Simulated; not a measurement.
# BO+ (quintet): one geometry, many settings

Aim: run BO+ (quintet) at one geometry under a spread of methods and options, and see what each costs and gives.

Computed with an electronic-structure code, Gaussian basis. Level: the settings change from run to run.

16 further runs of the same task are left out: 2 for a known fault of the program, 4 that didn't finish, 10 set aside as unsound or not needed.

## Step 1: What is computed

The geometry is a PBE0/def2-TZVP stationary point (not a proven minimum) of the parent state, kept for this charge and spin.

2 atoms, charge 1, spin multiplicity 5.

Atoms are counted from 1 here; the program's logs count them from 0.

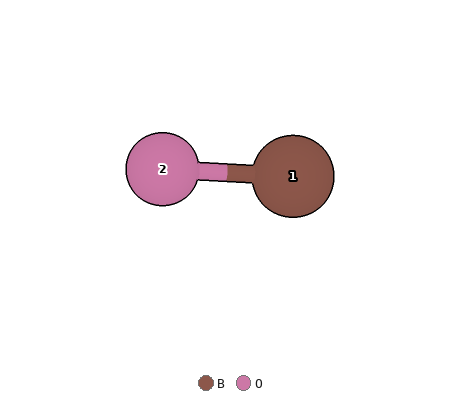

The geometry (boron brown, oxygen pink); atoms are numbered from 1 in the order of the file.

As a file:

```xyz
2

B     0.0000    0.0000    0.0000
O     0.0000    0.0000    1.4032
```

## Step 2: CCSD on UHF/def2-mTZVP

Input file in.yaml:

```yaml
crystal:
  periodic: [false, false, false]
  atoms:
    - {symbol: B, position_ang: [0.000000, 0.000000, 0.000000]}
    - {symbol: O, position_ang: [0.000000, 0.000000, 1.403204]}
basis:
  gaussian: {orbitals: def2-mTZVP}
total_charge: 1
magnetization: {spin_polarized: true, initial_magnetization: 4}
correlation: {method: ccsd, electrons: outside_noble_gas}
output: {forces: true}
```

Command:

```sh
$ dft run in.yaml --threads 1 --pin off --events-out ev --progress --plain --max-ram 2393MiB
```

Standard output (excerpt; [...] marks lines left out):

```text
Functional definition: HF
  name "HF"
  cite "Fock, Z. Phys. 61, 126 (1930) doi:10.1007/BF01340294"
  parent pbe
[...]
387 factors; integrals over basis functions are off by at most 6.8e-4 eV
[...]
mean field -2693.11421714 eV, -98.9701220217 hartree, gradient 1.3e-6 eV, S^2 6.008159; 4 other end points of the search recorded, 0 dependent functions left out
determinant -2693.11421714 eV, -98.9701220217 hartree, with singles and doubles -2696.98434947 eV, -99.1123467612 hartree
determinant -2690.75930395 eV, -98.8835805579 hartree, with singles and doubles -2694.63626784 eV, -99.0260563532 hartree
determinant -2690.41010737 eV, -98.8707478204 hartree, with singles and doubles -2694.24626378 eV, -99.0117239680 hartree
2 core orbitals not correlated: weight in the atoms' cores, before any rotation towards them, 1.000 or more for the frozen orbitals, at most 0.000 for the correlated occupied ones
reference -2693.11421714 eV, -98.9701220217 hartree; 6, 2 occupied and 35, 39 virtual orbitals, 387 factors
second order -3.35108583 eV of doubles, -0.00000000 eV of singles
cycle   1  -3.89215095 eV  change   -2.5e-1 eV  update   1.5e-2
[...]
cycle  11  -3.91795696 eV  change   -2.8e-7 eV  update   5.5e-7
[...]
Total energy: -2697.03217411 eV, -99.1141042844 hartree
Atom 0 at     0.000000     0.000000     0.000000 Å, force     0.000000    -0.000000    -7.196910 eV/Å
Atom 1 at     0.000000     0.000000     1.403204 Å, force    -0.000000     0.000000     7.196910 eV/Å
Dipole moment:     0.000000    -0.000000    -0.086138 e Å
```

Wall time 2.3 s (1 thread of Arm Neoverse V1, shared host).

From the report: ⟨S²⟩ of the determinant 6.008 (pure quintet: 6.00); correlation -3.9180 eV; T1 0.010; largest double amplitude 0.03.

## Step 3: CCSDT(Q) on ROHF/STO-3G

Input file in.yaml:

```yaml
crystal:
  periodic: [false, false, false]
  atoms:
    - {symbol: B, position_ang: [0.000000, 0.000000, 0.000000]}
    - {symbol: O, position_ang: [0.000000, 0.000000, 1.403204]}
basis:
  gaussian: {orbitals: STO-3G}
total_charge: 1
magnetization: {spin_polarized: false, initial_magnetization: 4}
correlation: {method: ccsdt_q, electrons: all}
accuracy: high
```

Same command.

Standard output:

```text
Functional definition: HF
  name "HF"
  cite "Fock, Z. Phys. 61, 126 (1930) doi:10.1007/BF01340294"
  parent pbe
  exchange = exact_x
  correlation = 0
149 factors; integrals over basis functions are off by at most 2.1e-8 eV
mean field evaluation 1: about -2657.9419 eV, gradient 6.9e0 eV
mean field evaluation 2: about -2657.9860 eV, gradient 6.9e0 eV
mean field evaluation 4: about -2658.6695 eV, gradient 4.4e-1 eV
mean field evaluation 8: about -2658.6717 eV, gradient 4.0e-8 eV
mean field evaluation 16: about -2658.3800 eV, gradient 4.8e0 eV
mean field evaluation 32: about -2656.3722 eV, gradient 1.8e0 eV
mean field evaluation 64: about -2658.6717 eV, gradient 1.9e-4 eV
mean field evaluation 96: about -2656.3639 eV, gradient 8.7e-2 eV
mean field -2658.67166557 eV, -97.7043815972 hartree, gradient 6.5e-9 eV, S^2 6.000000; 4 other end points of the search recorded, 0 dependent functions left out
determinant -2658.67166557 eV, -97.7043815972 hartree, with singles and doubles -2659.19833721 eV, -97.7237364229 hartree
determinant -2656.39934244 eV, -97.6208752627 hartree, with singles and doubles -2656.83638499 eV, -97.6369362799 hartree
determinant -2656.08057378 eV, -97.6091607302 hartree, with singles and doubles -2656.42904778 eV, -97.6219669135 hartree
reference -2658.67166557 eV, -97.7043815972 hartree; 8, 4 occupied and 2, 6 virtual orbitals, 149 factors
second order -0.31493830 eV of doubles, -0.03381936 eV of singles
cycle   1  -0.44664193 eV  change   -9.7e-2 eV  update   2.8e-2
cycle   2  -0.52515454 eV  change   -7.9e-2 eV  update   1.5e-2
cycle   3  -0.53334419 eV  change   -8.2e-3 eV  update   4.6e-3
cycle   4  -0.53521940 eV  change   -1.9e-3 eV  update   2.3e-3
cycle   5  -0.53602674 eV  change   -8.1e-4 eV  update   1.2e-3
cycle   6  -0.53615515 eV  change   -1.3e-4 eV  update   5.2e-4
cycle   7  -0.53614946 eV  change    5.7e-6 eV  update   1.7e-4
cycle   8  -0.53620605 eV  change   -5.7e-5 eV  update   8.0e-5
cycle   9  -0.53618773 eV  change    1.8e-5 eV  update   3.2e-5
cycle  10  -0.53618446 eV  change    3.3e-6 eV  update   1.5e-5
cycle  11  -0.53617973 eV  change    4.7e-6 eV  update   7.0e-6
cycle  12  -0.53618193 eV  change   -2.2e-6 eV  update   2.5e-6
cycle  13  -0.53618131 eV  change    6.2e-7 eV  update   8.5e-7
cycle  14  -0.53618098 eV  change    3.3e-7 eV  update   2.8e-7
cycle  15  -0.53618093 eV  change    5.3e-8 eV  update   9.6e-8
cycle  16  -0.53618096 eV  change   -3.6e-8 eV  update   4.4e-8
cycle  17  -0.53618099 eV  change   -2.4e-8 eV  update   2.0e-8
cycle  18  -0.53618100 eV  change   -8.6e-9 eV  update   7.6e-9
cycle  19  -0.53618096 eV  change    3.4e-8 eV  update   1.3e-8
cycle  20  -0.53618095 eV  change    1.5e-8 eV  update   5.2e-9
cycle  21  -0.53618095 eV  change    1.9e-9 eV  update   1.5e-9
cycle  22  -0.53618095 eV  change   5.0e-10 eV  update  7.0e-10
perturbative correction 0.00005684 eV, 0.0000020889 hartree
Total energy: -2659.20778967 eV, -97.7240837946 hartree
```

It took 1.9 s on 1 thread of Arm Neoverse V1, shared host.

From the report: correlation -0.5361 eV; T1 0.009; largest double amplitude 0.04.

## Step 4: BCCD on ROHF/6-31++G**

Input file in.yaml:

```yaml
crystal:
  periodic: [false, false, false]
  atoms:
    - {symbol: B, position_ang: [0.000000, 0.000000, 0.000000]}
    - {symbol: O, position_ang: [0.000000, 0.000000, 1.403204]}
basis:
  gaussian: {orbitals: "6-31++G**"}
total_charge: 1
magnetization: {spin_polarized: false, initial_magnetization: 4}
correlation: {method: bccd, electrons: valence}
output: {forces: true}
```

Same command.

Standard output (excerpt; [...] marks lines left out):

```text
Functional definition: HF
  name "HF"
  cite "Fock, Z. Phys. 61, 126 (1930) doi:10.1007/BF01340294"
  parent pbe
[...]
330 factors; integrals over basis functions are off by at most 1.1e-3 eV
[...]
mean field -2691.97830684 eV, -98.9283780878 hartree, gradient 4.2e-6 eV, S^2 6.000000; 4 other end points of the search recorded, 0 dependent functions left out
[...]
determinant -2691.97830684 eV, -98.9283780878 hartree, with singles and doubles -2695.65318976 eV, -99.0634275442 hartree
determinant -2689.67297687 eV, -98.8436587740 hartree, with singles and doubles -2693.29441523 eV, -98.9767441792 hartree
determinant -2689.30595223 eV, -98.8301708674 hartree, with singles and doubles -2692.89829644 eV, -98.9621870823 hartree
2 core orbitals not correlated: weight in the atoms' cores, before any rotation towards them, 1.000 or more for the frozen orbitals, at most 0.000 for the correlated occupied ones
reference -2691.97830684 eV, -98.9283780878 hartree; 6, 2 occupied and 30, 34 virtual orbitals, 330 factors
second order -3.04089189 eV of doubles, -0.11806907 eV of singles
cycle   1  -3.70573381 eV  change   -2.0e-1 eV  update   1.5e-2
[...]
cycle  11  -3.72560435 eV  change   -5.8e-7 eV  update   6.1e-7
[...]
Total energy: -2695.70391119 eV, -99.0652915223 hartree
Atom 0 at     0.000000     0.000000     0.000000 Å, force     0.000000     0.000000    -7.360825 eV/Å
Atom 1 at     0.000000     0.000000     1.403204 Å, force    -0.000000    -0.000000     7.360825 eV/Å
Dipole moment:     0.000000    -0.000000    -0.083745 e Å
```

Run time: 2.1 s. Hardware: 1 thread of Arm Neoverse V1, shared host.

From the report: correlation -3.7256 eV; largest double amplitude 0.03.

## Step 5: CCSD(T)/x2c-TZVPPall

Input file in.yaml:

```yaml
crystal:
  periodic: [false, false, false]
  atoms:
    - {symbol: B, position_ang: [0.000000, 0.000000, 0.000000]}
    - {symbol: O, position_ang: [0.000000, 0.000000, 1.403204]}
basis:
  gaussian: {orbitals: x2c-TZVPPall}
total_charge: 1
magnetization: {spin_polarized: false, initial_magnetization: 4}
hamiltonian: {xc: {name: PBE}}
correlation: {method: ccsd_t, electrons: valence}
scf: {omitted_lower_state_checks: [cluster_reference]}
output: {forces: true}
```

Launched as before.

Standard output (excerpt; [...] marks lines left out):

```text
Functional definition: PBE
  name "PBE"
  cite "Perdew, Burke & Ernzerhof, Phys. Rev. Lett. 77, 3865 (1996) doi:10.1103/PhysRevLett.77.3865"
  parent pbe
[...]
403 factors; integrals over basis functions are off by at most 1.1e-3 eV
[...]
mean field -2701.23681435 eV, -99.2686219634 hartree, gradient 1.7e-6 eV, S^2 6.000000; 2 other end points of the search recorded, 0 dependent functions left out
2 core orbitals not correlated: weight in the atoms' cores, before any rotation towards them, 1.000 or more for the frozen orbitals, at most 0.000 for the correlated occupied ones
reference -2694.26830918 eV, -99.0125341216 hartree; 6, 2 occupied and 54, 58 virtual orbitals, 403 factors
second order -4.44507342 eV of doubles, -0.33889142 eV of singles
cycle   1  -5.12497871 eV  change   -3.4e-1 eV  update   3.4e-2
[...]
cycle  12  -5.25009771 eV  change    6.6e-7 eV  update   6.2e-7
perturbative correction -0.11533596 eV, -0.0042385185 hartree
[...]
Total energy: -2699.63374285 eV, -99.2097101724 hartree
Relativity: scalar
Atom 0 at     0.000000     0.000000     0.000000 Å, force    -0.000000    -0.000000    -7.149800 eV/Å
Atom 1 at     0.000000     0.000000     1.403204 Å, force    -0.000000     0.000000     7.149800 eV/Å
Dipole moment:    -0.000000    -0.000000    -0.088694 e Å
Checks for a lower state left out: cluster_reference
```

Wall time 8 s (1 thread of Arm Neoverse V1, shared host); peak memory 0.26 GiB.

From the report: correlation -5.3654 eV; T1 0.020; largest double amplitude 0.03. The orbitals are Kohn-Sham ones, so correlation energy and T1 don't compare with those on Hartree-Fock orbitals.

## Step 6: CCSDT on UHF/aug-cc-pVDZ

Input file in.yaml:

```yaml
crystal:
  periodic: [false, false, false]
  atoms:
    - {symbol: B, position_ang: [0.000000, 0.000000, 0.000000]}
    - {symbol: O, position_ang: [0.000000, 0.000000, 1.403204]}
basis:
  gaussian: {orbitals: aug-cc-pVDZ}
total_charge: 1
magnetization: {spin_polarized: true, initial_magnetization: 4}
correlation: {method: ccsdt, electrons: outside_noble_gas}
scf: {lower_state_search: off}
output: {forces: true}
```

Same command.

Standard output (excerpt; [...] marks lines left out):

```text
Functional definition: HF
  name "HF"
  cite "Fock, Z. Phys. 61, 126 (1930) doi:10.1007/BF01340294"
  parent pbe
[...]
735 factors; integrals over basis functions are off by at most 1.4e-7 eV
[...]
mean field -2692.36776550 eV, -98.9426904297 hartree, gradient 1.1e-6 eV, S^2 6.008065; 0 other end points of the search recorded, 0 dependent functions left out
2 core orbitals not correlated: weight in the atoms' cores, before any rotation towards them, 1.000 or more for the frozen orbitals, at most 0.000 for the correlated occupied ones
reference -2692.36776550 eV, -98.9426904297 hartree; 6, 2 occupied and 38, 42 virtual orbitals, 735 factors
second order -3.23694574 eV of doubles, -0.00000000 eV of singles
cycle   1  -3.65899585 eV  change   -4.2e-1 eV  update   4.4e-2
[...]
cycle  16  -3.90522176 eV  change    9.1e-9 eV  update   5.2e-7
[...]
Total energy: -2696.27298726 eV, -99.0862046822 hartree
Atom 0 at     0.000000     0.000000     0.000000 Å, force    -0.000000     0.000000    -7.777293 eV/Å
Atom 1 at     0.000000     0.000000     1.403204 Å, force     0.000000    -0.000000     7.777293 eV/Å
Dipole moment:     0.000000     0.000000    -0.086469 e Å
Checks for a lower state left out: starts, cluster_reference, orbital_swaps, neighbouring_geometries, increment
```

Run time: 93 s. Hardware: 1 thread of Arm Neoverse V1, shared host; peak memory 0.86 GiB.

From the report: ⟨S²⟩ of the determinant 6.008 (pure quintet: 6.00); correlation -3.9052 eV; T1 0.011; largest double amplitude 0.03.

## Step 7: The runs in one table

| level | correlated | functions | energy (eV) | time |
| --- | --- | --- | --- | --- |
| CCSD on UHF/def2-mTZVP | outside noble gas | 43 | -2697.0322 | 2.3 s |
| CCSDT(Q) on ROHF/STO-3G | all | 10 | -2659.2078 | 1.9 s |
| BCCD on ROHF/6-31++G** | valence | 38 | -2695.7039 | 2.1 s |
| CCSD(T)/x2c-TZVPPall (on PBE orbitals) | valence | 62 | -2699.6337 | 8 s |
| CCSDT on UHF/aug-cc-pVDZ | outside noble gas | 46 | -2696.2730 | 93 s |

## Step 8: Outcome

```
quantity                           value
    runs                               5
quickest  CCSDT(Q) on ROHF/STO-3G, 1.9 s
 slowest  CCSDT on UHF/aug-cc-pVDZ, 93 s
```

**Reading.** Total energies in different bases, with other cores or another treatment of relativity can't be set against each other. CCSDT on UHF/aug-cc-pVDZ took 49 times as long as CCSDT(Q) on ROHF/STO-3G; the jobs differ in more than the method.
